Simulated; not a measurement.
**GaAs+ (quartet): PBE, r2SCAN, PBE0, B3LYP, wB97M-V, B2PLYP, RPA-PBE over vertical gaps between states, cc-pVDZ**

How well do these functionals follow the top wave-function level for GaAs+ (quartet) over vertical gaps between states?

Computed with an electronic-structure code, Gaussian basis. Level: cc-pVDZ, all electrons in the functionals, frozen cores in the correlation of double hybrids and RPA.

Plan: PBE, r2SCAN, PBE0, B3LYP, wB97M-V, B2PLYP, RPA-PBE, at charge 1, quartet; charge 1, doublet; charge 1, sextet.

18 further runs of the same task are left out: 2 for a known fault of the program, 10 that didn't finish, 6 set aside as unsound or not needed.

## Step 1: The system

The geometry is a PBE0/def2-TZVP stationary point (not a proven minimum). No spin-orbit coupling is included. The filled d shell of Ga, As may be among the frozen orbitals whatever the setting's name suggests; the logs give the count.

2 atoms, charge 1, spin multiplicity 4.

Atoms are counted from 1 here; the program's logs count them from 0.

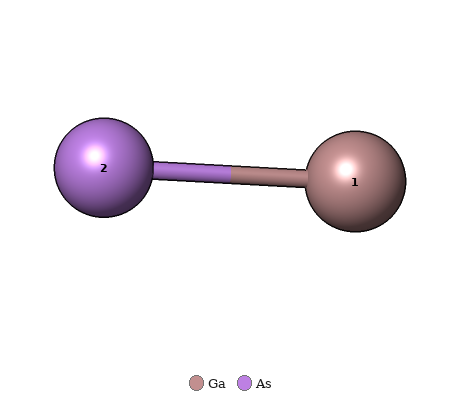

The structure; gallium pink, arsenic purple; atoms are numbered from 1 in the order of the file.

As a file:

```xyz
2

Ga    0.00000    0.00000    0.00000
As    0.00000    0.00000    2.70350
```

No dispersion term is added; wB97M-V holds VV10 nonlocal correlation. B3LYP takes the VWN-RPA correlation.

The geometry shown and the zero of energy belong to the point charge 1, quartet. The yardstick, FCI, and other wave-function levels (R restricted, U unrestricted, valence and pair active spaces) come from earlier runs.

## Step 2: PBE, charge 1, quartet

Contents of in.yaml:

```yaml
crystal:
  periodic: [false, false, false]
  atoms:
    - {symbol: Ga, position_ang: [0.000000, 0.000000, 0.000000]}
    - {symbol: As, position_ang: [0.000000, 0.000000, 2.703500]}
basis:
  gaussian: {orbitals: cc-pVDZ}
total_charge: 1
magnetization: {spin_polarized: true, initial_magnetization: 3}
hamiltonian: {xc: {name: PBE}}
output: {orbitals: {seedname: orbitals}}
```

Command:

```bash
dft run in.yaml --threads 1 --pin off --events-out ev --progress --plain --max-ram 2393MiB
```

Output:

```text
Functional definition: PBE
  name "PBE"
  cite "Perdew, Burke & Ernzerhof, Phys. Rev. Lett. 77, 3865 (1996) doi:10.1103/PhysRevLett.77.3865"
  parent pbe
  parameter kappa = 0.804
  parameter beta = 0.06672455060314922
  exchange = pbe_x(kappa = kappa, mu = beta*pi^2/3)
  correlation = pbe_c(beta = beta)
650 factors; integrals over basis functions are off by at most 8.0e-4 eV
mean field evaluation 1: about -113189.7859 eV, gradient 1.5e1 eV
mean field evaluation 2: about -113167.3045 eV, gradient 4.3e1 eV
mean field evaluation 4: about -113192.1202 eV, gradient 2.7e0 eV
mean field evaluation 8: about -113192.1928 eV, gradient 1.8e-2 eV
mean field -113192.19283135 eV, -4159.7363621283 hartree, gradient 1.3e-5 eV, S^2 3.752779; 0 other end points of the search recorded, 0 dependent functions left out
reference -113192.19286513 eV, -4159.7363633694 hartree; 33, 30 occupied and 21, 24 virtual orbitals, 650 factors
Total energy: -113192.19286513 eV, -4159.7363633694 hartree
```

It took 5 s on 1 thread of Intel Xeon at 2.50GHz, shared host.

From the report: ⟨S²⟩ of the determinant 3.753 (pure quartet: 3.75).

## Step 3: PBE, charge 1, doublet

Changes to in.yaml since step 2:

```diff
@@ -8,3 +8,3 @@
 total_charge: 1
-magnetization: {spin_polarized: true, initial_magnetization: 3}
+magnetization: {spin_polarized: true, initial_magnetization: 1}
 hamiltonian: {xc: {name: PBE}}
```

The command is unchanged.

Output, cut to the lines that bear on the results:

```text
Functional definition: PBE
  name "PBE"
  cite "Perdew, Burke & Ernzerhof, Phys. Rev. Lett. 77, 3865 (1996) doi:10.1103/PhysRevLett.77.3865"
  parent pbe
[...]
650 factors; integrals over basis functions are off by at most 8.0e-4 eV
[...]
mean field -113191.69089345 eV, -4159.7179162506 hartree, gradient 4.2e-6 eV, S^2 1.757816; 11 other end points of the search recorded, 0 dependent functions left out
reference -113191.69092480 eV, -4159.7179174025 hartree; 32, 31 occupied and 22, 23 virtual orbitals, 650 factors
Total energy: -113191.69092480 eV, -4159.7179174025 hartree
```

Wall time 26 s (1 thread of Intel Xeon at 2.50GHz, shared host).

From the report: ⟨S²⟩ of the determinant 1.758 (pure doublet: 0.75). The determinant is far from a pure spin state, so its energy mixes those of several spin states (harmless only where they are near-degenerate, as at dissociation).

From charge 1, quartet: +48.4 kJ/mol.

## Step 4: PBE, charge 1, sextet

Changes to in.yaml since step 3:

```diff
@@ -8,3 +8,3 @@
 total_charge: 1
-magnetization: {spin_polarized: true, initial_magnetization: 1}
+magnetization: {spin_polarized: true, initial_magnetization: 5}
 hamiltonian: {xc: {name: PBE}}
```

Same command.

Output:

```text
Functional definition: PBE
  name "PBE"
  cite "Perdew, Burke & Ernzerhof, Phys. Rev. Lett. 77, 3865 (1996) doi:10.1103/PhysRevLett.77.3865"
  parent pbe
  parameter kappa = 0.804
  parameter beta = 0.06672455060314922
  exchange = pbe_x(kappa = kappa, mu = beta*pi^2/3)
  correlation = pbe_c(beta = beta)
650 factors; integrals over basis functions are off by at most 8.0e-4 eV
mean field evaluation 1: about -113185.2351 eV, gradient 1.1e1 eV
mean field evaluation 2: about -113181.2563 eV, gradient 2.3e1 eV
mean field evaluation 4: about -113186.3386 eV, gradient 1.3e0 eV
mean field evaluation 8: about -113186.3538 eV, gradient 3.5e-3 eV
mean field evaluation 16: about -113186.3421 eV, gradient 1.2e0 eV
mean field -113186.35381448 eV, -4159.5217822159 hartree, gradient 2.1e-5 eV, S^2 8.751269; 1 other end points of the search recorded, 0 dependent functions left out
reference -113186.35384884 eV, -4159.5217834787 hartree; 34, 29 occupied and 20, 25 virtual orbitals, 650 factors
Total energy: -113186.35384884 eV, -4159.5217834787 hartree
```

Run time: 6.5 s. Hardware: 1 thread of Intel Xeon at 2.50GHz, shared host.

From the report: ⟨S²⟩ of the determinant 8.751 (pure sextet: 8.75).

From charge 1, quartet: +563.4 kJ/mol.

## Step 5: r2SCAN, charge 1, quartet

Contents of in.yaml:

```yaml
crystal:
  periodic: [false, false, false]
  atoms:
    - {symbol: Ga, position_ang: [0.000000, 0.000000, 0.000000]}
    - {symbol: As, position_ang: [0.000000, 0.000000, 2.703500]}
basis:
  gaussian: {orbitals: cc-pVDZ}
total_charge: 1
magnetization: {spin_polarized: true, initial_magnetization: 3}
hamiltonian: {xc: {name: r2SCAN}}
output: {forces: true}
```

Same command.

Output, cut to the lines that bear on the results:

```text
Functional definition: r2SCAN
  name "r2SCAN"
  cite "Furness, Kaplan, Ning, Perdew & Sun, J. Phys. Chem. Lett. 11, 8208 (2020) doi:10.1021/acs.jpclett.0c02405"
  cite "Furness, Kaplan, Ning, Perdew & Sun, J. Phys. Chem. Lett. 11, 9248 (2020) doi:10.1021/acs.jpclett.0c03077"
  parent r2scan
[...]
650 factors; integrals over basis functions are off by at most 8.0e-4 eV
[...]
mean field -113208.35729412 eV, -4160.3303951784 hartree, gradient 2.7e-5 eV, S^2 3.760651; 0 other end points of the search recorded, 0 dependent functions left out
[...]
reference -113208.35730619 eV, -4160.3303956219 hartree; 33, 30 occupied and 21, 24 virtual orbitals, 650 factors
Total energy: -113208.35730619 eV, -4160.3303956219 hartree
Atom 0 at     0.000000     0.000000     0.000000 Å, force    -0.000000     0.000000     0.073092 eV/Å
Atom 1 at     0.000000     0.000000     2.703500 Å, force     0.000000    -0.000000    -0.073092 eV/Å
Dipole moment:    -0.000000     0.000000    -0.541218 e Å
```

It took 11 s on 1 thread of Intel Xeon at 2.50GHz, shared host.

From the report: ⟨S²⟩ of the determinant 3.761 (pure quartet: 3.75).

## Step 6: r2SCAN, charge 1, doublet

Changes to in.yaml since step 5:

```diff
@@ -8,4 +8,3 @@
 total_charge: 1
-magnetization: {spin_polarized: true, initial_magnetization: 3}
+magnetization: {spin_polarized: true, initial_magnetization: 1}
 hamiltonian: {xc: {name: r2SCAN}}
-output: {forces: true}
```

The command is unchanged.

Output, cut to the lines that bear on the results:

```text
Functional definition: r2SCAN
  name "r2SCAN"
  cite "Furness, Kaplan, Ning, Perdew & Sun, J. Phys. Chem. Lett. 11, 8208 (2020) doi:10.1021/acs.jpclett.0c02405"
  cite "Furness, Kaplan, Ning, Perdew & Sun, J. Phys. Chem. Lett. 11, 9248 (2020) doi:10.1021/acs.jpclett.0c03077"
  parent r2scan
[...]
650 factors; integrals over basis functions are off by at most 8.0e-4 eV
[...]
mean field -113207.92247319 eV, -4160.3144158038 hartree, gradient 8.8e-7 eV, S^2 1.774095; 9 other end points of the search recorded, 0 dependent functions left out
reference -113207.92248510 eV, -4160.3144162414 hartree; 32, 31 occupied and 22, 23 virtual orbitals, 650 factors
Total energy: -113207.92248510 eV, -4160.3144162414 hartree
```

Run time: 40 s. Hardware: 1 thread of Intel Xeon at 2.50GHz, shared host.

From the report: ⟨S²⟩ of the determinant 1.774 (pure doublet: 0.75). The determinant is far from a pure spin state, so its energy mixes those of several spin states (harmless only where they are near-degenerate, as at dissociation).

From charge 1, quartet: +42.0 kJ/mol.

## Step 7: r2SCAN, charge 1, sextet

Changes to in.yaml since step 6:

```diff
@@ -8,3 +8,4 @@
 total_charge: 1
-magnetization: {spin_polarized: true, initial_magnetization: 1}
+magnetization: {spin_polarized: true, initial_magnetization: 5}
 hamiltonian: {xc: {name: r2SCAN}}
+output: {forces: true}
```

Launched as before.

Output, cut to the lines that bear on the results:

```text
Functional definition: r2SCAN
  name "r2SCAN"
  cite "Furness, Kaplan, Ning, Perdew & Sun, J. Phys. Chem. Lett. 11, 8208 (2020) doi:10.1021/acs.jpclett.0c02405"
  cite "Furness, Kaplan, Ning, Perdew & Sun, J. Phys. Chem. Lett. 11, 9248 (2020) doi:10.1021/acs.jpclett.0c03077"
  parent r2scan
[...]
650 factors; integrals over basis functions are off by at most 8.0e-4 eV
[...]
mean field -113202.98892773 eV, -4160.1331113523 hartree, gradient 4.0e-5 eV, S^2 8.752904; 3 other end points of the search recorded, 0 dependent functions left out
[...]
reference -113202.98893968 eV, -4160.1331117913 hartree; 34, 29 occupied and 20, 25 virtual orbitals, 650 factors
Total energy: -113202.98893968 eV, -4160.1331117913 hartree
Atom 0 at     0.000000     0.000000     0.000000 Å, force     0.000000    -0.000000    -0.282665 eV/Å
Atom 1 at     0.000000     0.000000     2.703500 Å, force     0.000000     0.000000     0.282665 eV/Å
Dipole moment:    -0.000000     0.000000    -0.215182 e Å
```

It took 12 s on 1 thread of Intel Xeon at 2.50GHz, shared host.

From the report: ⟨S²⟩ of the determinant 8.753 (pure sextet: 8.75).

From charge 1, quartet: +518.0 kJ/mol.

## Step 8: PBE0, charge 1, quartet

Contents of in.yaml:

```yaml
crystal:
  periodic: [false, false, false]
  atoms:
    - {symbol: Ga, position_ang: [0.000000, 0.000000, 0.000000]}
    - {symbol: As, position_ang: [0.000000, 0.000000, 2.703500]}
basis:
  gaussian: {orbitals: cc-pVDZ}
total_charge: 1
magnetization: {spin_polarized: true, initial_magnetization: 3}
hamiltonian: {xc: {name: PBE0}}
output: {forces: true, orbitals: {seedname: orbitals}}
```

Same command.

Output, cut to the lines that bear on the results:

```text
Functional definition: PBE0
  name "PBE0"
  cite "Adamo & Barone, J. Chem. Phys. 110, 6158 (1999) doi:10.1063/1.478522"
  cite "Perdew, Burke & Ernzerhof, Phys. Rev. Lett. 77, 3865 (1996) doi:10.1103/PhysRevLett.77.3865"
  parent pbe
[...]
650 factors; integrals over basis functions are off by at most 8.0e-4 eV
[...]
mean field -113194.97003139 eV, -4159.8384223471 hartree, gradient 2.8e-5 eV, S^2 3.756882; 0 other end points of the search recorded, 0 dependent functions left out
[...]
reference -113194.97005618 eV, -4159.8384232581 hartree; 33, 30 occupied and 21, 24 virtual orbitals, 650 factors
Total energy: -113194.97005618 eV, -4159.8384232581 hartree
Atom 0 at     0.000000     0.000000     0.000000 Å, force     0.000000     0.000000    -0.048514 eV/Å
Atom 1 at     0.000000     0.000000     2.703500 Å, force     0.000000    -0.000000     0.048514 eV/Å
Dipole moment:    -0.000000     0.000000    -0.547166 e Å
```

It took 8.5 s on 1 thread of Intel Xeon at 2.50GHz, shared host.

From the report: ⟨S²⟩ of the determinant 3.757 (pure quartet: 3.75).

The fields below are evaluated on a grid from the run's orbitals.

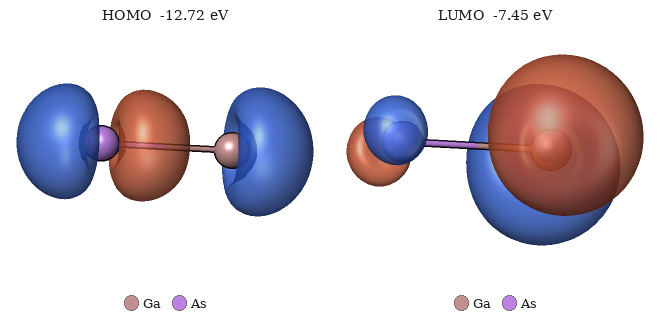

Frontier orbitals at PBE0/cc-pVDZ (alpha spin); each surface holds 70 % of the orbital's density, blue and red mark the sign.

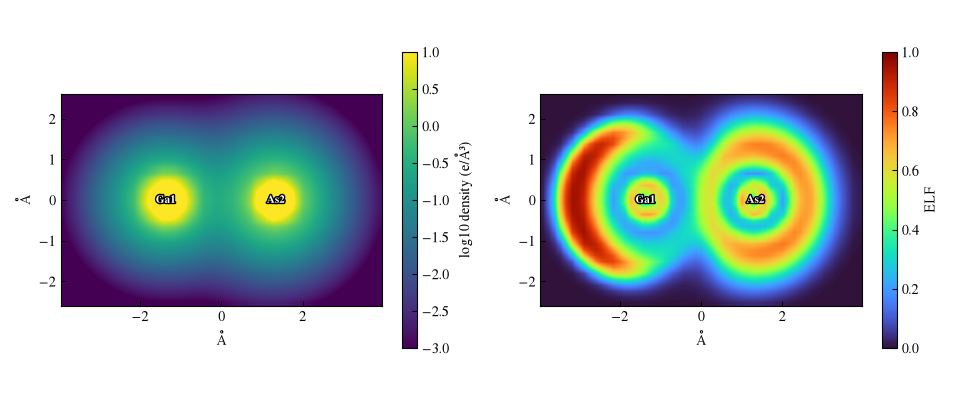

Density (left) and ELF (right) in a plane through or near 2 of the atoms.

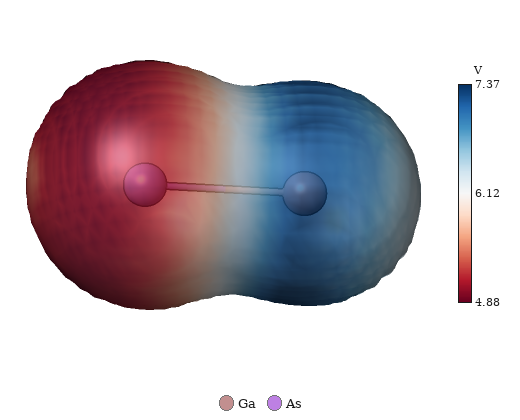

Electrostatic potential on the surface of density 0.002 e/bohr³; red is low, blue high. It runs from 4.88 V near As2 to 7.37 V near Ga1.

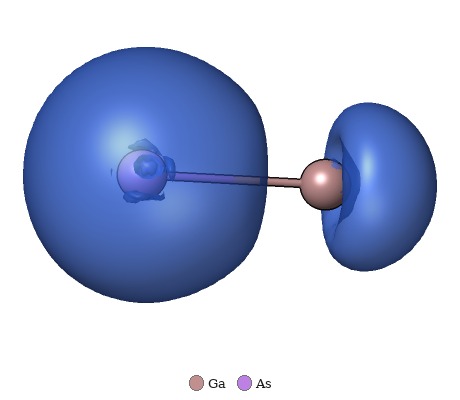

Spin density at ±0.02 e/Å³ (alpha excess blue, beta excess red).

## Step 9: PBE0, charge 1, doublet

Changes to in.yaml since step 8:

```diff
@@ -8,4 +8,4 @@
 total_charge: 1
-magnetization: {spin_polarized: true, initial_magnetization: 3}
+magnetization: {spin_polarized: true, initial_magnetization: 1}
 hamiltonian: {xc: {name: PBE0}}
-output: {forces: true, orbitals: {seedname: orbitals}}
+output: {orbitals: {seedname: orbitals}}
```

Launched as before.

Output, cut to the lines that bear on the results:

```text
Functional definition: PBE0
  name "PBE0"
  cite "Adamo & Barone, J. Chem. Phys. 110, 6158 (1999) doi:10.1063/1.478522"
  cite "Perdew, Burke & Ernzerhof, Phys. Rev. Lett. 77, 3865 (1996) doi:10.1103/PhysRevLett.77.3865"
  parent pbe
[...]
650 factors; integrals over basis functions are off by at most 8.0e-4 eV
[...]
mean field -113194.46003358 eV, -4159.8196802733 hartree, gradient 5.9e-6 eV, S^2 1.767141; 5 other end points of the search recorded, 0 dependent functions left out
reference -113194.46005686 eV, -4159.8196811287 hartree; 32, 31 occupied and 22, 23 virtual orbitals, 650 factors
Total energy: -113194.46005686 eV, -4159.8196811287 hartree
```

It took 25 s on 1 thread of Intel Xeon at 2.50GHz, shared host.

From the report: ⟨S²⟩ of the determinant 1.767 (pure doublet: 0.75). The determinant is far from a pure spin state, so its energy mixes those of several spin states (harmless only where they are near-degenerate, as at dissociation).

From charge 1, quartet: +49.2 kJ/mol.

## Step 10: PBE0, charge 1, sextet

Changes to in.yaml since step 9:

```diff
@@ -8,4 +8,4 @@
 total_charge: 1
-magnetization: {spin_polarized: true, initial_magnetization: 1}
+magnetization: {spin_polarized: true, initial_magnetization: 5}
 hamiltonian: {xc: {name: PBE0}}
-output: {orbitals: {seedname: orbitals}}
+output: {forces: true, orbitals: {seedname: orbitals}}
```

Launched as before.

Output, cut to the lines that bear on the results:

```text
Functional definition: PBE0
  name "PBE0"
  cite "Adamo & Barone, J. Chem. Phys. 110, 6158 (1999) doi:10.1063/1.478522"
  cite "Perdew, Burke & Ernzerhof, Phys. Rev. Lett. 77, 3865 (1996) doi:10.1103/PhysRevLett.77.3865"
  parent pbe
[...]
650 factors; integrals over basis functions are off by at most 8.0e-4 eV
[...]
mean field -113189.44587925 eV, -4159.6354135005 hartree, gradient 2.5e-5 eV, S^2 8.751461; 0 other end points of the search recorded, 0 dependent functions left out
[...]
reference -113189.44590493 eV, -4159.6354144442 hartree; 34, 29 occupied and 20, 25 virtual orbitals, 650 factors
Total energy: -113189.44590493 eV, -4159.6354144442 hartree
Atom 0 at     0.000000     0.000000     0.000000 Å, force    -0.000000     0.000000    -0.321812 eV/Å
Atom 1 at     0.000000     0.000000     2.703500 Å, force    -0.000000    -0.000000     0.321812 eV/Å
Dipole moment:    -0.000000     0.000000    -0.246057 e Å
```

Wall time 8 s (1 thread of Intel Xeon at 2.50GHz, shared host).

From the report: ⟨S²⟩ of the determinant 8.751 (pure sextet: 8.75).

From charge 1, quartet: +533.0 kJ/mol.

## Step 11: B3LYP, charge 1, quartet

Contents of in.yaml:

```yaml
crystal:
  periodic: [false, false, false]
  atoms:
    - {symbol: Ga, position_ang: [0.000000, 0.000000, 0.000000]}
    - {symbol: As, position_ang: [0.000000, 0.000000, 2.703500]}
basis:
  gaussian: {orbitals: cc-pVDZ}
total_charge: 1
magnetization: {spin_polarized: true, initial_magnetization: 3}
hamiltonian: {xc: {name: B3LYP}}
```

The command is unchanged.

Output, cut to the lines that bear on the results:

```text
Functional definition: B3LYP
  name "B3LYP"
  cite "Stephens, Devlin, Chabalowski & Frisch, J. Phys. Chem. 98, 11623 (1994) doi:10.1021/j100096a001"
  cite "Becke, Phys. Rev. A 38, 3098 (1988) doi:10.1103/PhysRevA.38.3098"
  cite "Lee, Yang & Parr, Phys. Rev. B 37, 785 (1988) doi:10.1103/PhysRevB.37.785"
  cite "Vosko, Wilk & Nusair, Can. J. Phys. 58, 1200 (1980) doi:10.1139/p80-159"
[...]
650 factors; integrals over basis functions are off by at most 8.0e-4 eV
[...]
mean field -113211.73858869 eV, -4160.4546554619 hartree, gradient 1.6e-5 eV, S^2 3.754283; 0 other end points of the search recorded, 0 dependent functions left out
reference -113211.73877664 eV, -4160.4546623687 hartree; 33, 30 occupied and 21, 24 virtual orbitals, 650 factors
Total energy: -113211.73877664 eV, -4160.4546623687 hartree
```

Run time: 7.5 s. Hardware: 1 thread of Intel Xeon at 2.50GHz, shared host.

From the report: ⟨S²⟩ of the determinant 3.754 (pure quartet: 3.75).

## Step 12: B3LYP, charge 1, doublet

Changes to in.yaml since step 11:

```diff
@@ -8,3 +8,3 @@
 total_charge: 1
-magnetization: {spin_polarized: true, initial_magnetization: 3}
+magnetization: {spin_polarized: true, initial_magnetization: 1}
 hamiltonian: {xc: {name: B3LYP}}
```

Launched as before.

Output, cut to the lines that bear on the results:

```text
Functional definition: B3LYP
  name "B3LYP"
  cite "Stephens, Devlin, Chabalowski & Frisch, J. Phys. Chem. 98, 11623 (1994) doi:10.1021/j100096a001"
  cite "Becke, Phys. Rev. A 38, 3098 (1988) doi:10.1103/PhysRevA.38.3098"
  cite "Lee, Yang & Parr, Phys. Rev. B 37, 785 (1988) doi:10.1103/PhysRevB.37.785"
  cite "Vosko, Wilk & Nusair, Can. J. Phys. 58, 1200 (1980) doi:10.1139/p80-159"
[...]
650 factors; integrals over basis functions are off by at most 8.0e-4 eV
[...]
mean field -113211.31986424 eV, -4160.4392676222 hartree, gradient 1.5e-7 eV, S^2 1.760745; 5 other end points of the search recorded, 0 dependent functions left out
reference -113211.32005073 eV, -4160.4392744754 hartree; 32, 31 occupied and 22, 23 virtual orbitals, 650 factors
Total energy: -113211.32005073 eV, -4160.4392744754 hartree
```

It took 28 s on 1 thread of Intel Xeon at 2.50GHz, shared host.

From the report: ⟨S²⟩ of the determinant 1.761 (pure doublet: 0.75). The determinant is far from a pure spin state, so its energy mixes those of several spin states (harmless only where they are near-degenerate, as at dissociation).

From charge 1, quartet: +40.4 kJ/mol.

## Step 13: B3LYP, charge 1, sextet

Changes to in.yaml since step 12:

```diff
@@ -8,3 +8,3 @@
 total_charge: 1
-magnetization: {spin_polarized: true, initial_magnetization: 1}
+magnetization: {spin_polarized: true, initial_magnetization: 5}
 hamiltonian: {xc: {name: B3LYP}}
```

The command is unchanged.

Output, cut to the lines that bear on the results:

```text
Functional definition: B3LYP
  name "B3LYP"
  cite "Stephens, Devlin, Chabalowski & Frisch, J. Phys. Chem. 98, 11623 (1994) doi:10.1021/j100096a001"
  cite "Becke, Phys. Rev. A 38, 3098 (1988) doi:10.1103/PhysRevA.38.3098"
  cite "Lee, Yang & Parr, Phys. Rev. B 37, 785 (1988) doi:10.1103/PhysRevB.37.785"
  cite "Vosko, Wilk & Nusair, Can. J. Phys. 58, 1200 (1980) doi:10.1139/p80-159"
[...]
650 factors; integrals over basis functions are off by at most 8.0e-4 eV
[...]
mean field -113205.78260946 eV, -4160.2357772621 hartree, gradient 5.1e-5 eV, S^2 8.750944; 1 other end points of the search recorded, 0 dependent functions left out
reference -113205.78279813 eV, -4160.2357841957 hartree; 34, 29 occupied and 20, 25 virtual orbitals, 650 factors
Total energy: -113205.78279813 eV, -4160.2357841957 hartree
```

Wall time 8.5 s (1 thread of Intel Xeon at 2.50GHz, shared host).

From the report: ⟨S²⟩ of the determinant 8.751 (pure sextet: 8.75).

From charge 1, quartet: +574.7 kJ/mol.

## Step 14: wB97M-V, charge 1, quartet

Changes to in.yaml since step 13:

```diff
@@ -8,3 +8,4 @@
 total_charge: 1
-magnetization: {spin_polarized: true, initial_magnetization: 5}
-hamiltonian: {xc: {name: B3LYP}}
+magnetization: {spin_polarized: true, initial_magnetization: 3}
+hamiltonian: {xc: {name: wB97M-V}}
+output: {forces: true, orbitals: {seedname: orbitals}}
```

Launched as before.

Output, cut to the lines that bear on the results:

```text
Functional definition: wB97M-V
  name "wB97M-V"
  cite "Mardirossian & Head-Gordon, J. Chem. Phys. 144, 214110 (2016) doi:10.1063/1.4952647"
  cite "Becke, J. Chem. Phys. 107, 8554 (1997) doi:10.1063/1.475007"
  cite "Vydrov & Van Voorhis, J. Chem. Phys. 133, 244103 (2010) doi:10.1063/1.3521275"
  # Of w^i u^j: cxij and so on, Table III.
[...]
  gx(w, u) = 1 - cx + cx01*u + cx10*w
  gss(w, u) = css00 + css04*u^4 + css10*w + css20*w^2 + css43*w^4*u^3
  gos(w, u) = cos00 + cos10*w + (cos20 + cos21*u)*w^2 + (cos60 + cos61*u)*w^6
[...]
      + integral(e_c_pw_mod_opposite_spin*gos(b97_w_opposite, b97_u_opposite)) + vv10(b, c)
650 factors; integrals over basis functions are off by at most 8.0e-4 eV
160 factors; integrals over basis functions are off by at most 1.1e-5 eV
[...]
mean field -113203.20381709 eV, -4160.1410083906 hartree, gradient 1.7e-5 eV, S^2 3.759384; 0 other end points of the search recorded, 0 dependent functions left out
[...]
reference -113203.20384989 eV, -4160.1410095959 hartree; 33, 30 occupied and 21, 24 virtual orbitals, 650 factors
Total energy: -113203.20384989 eV, -4160.1410095959 hartree
Atom 0 at     0.000000     0.000000     0.000000 Å, force     0.000000     0.000000    -0.206527 eV/Å
Atom 1 at     0.000000     0.000000     2.703500 Å, force    -0.000000    -0.000000     0.206527 eV/Å
Dipole moment:    -0.000000     0.000000    -0.547349 e Å
```

It took 22 s on 1 thread of Intel Xeon at 2.50GHz, shared host; peak memory 0.27 GiB.

From the report: ⟨S²⟩ of the determinant 3.759 (pure quartet: 3.75).

[end of part 1 of 2]
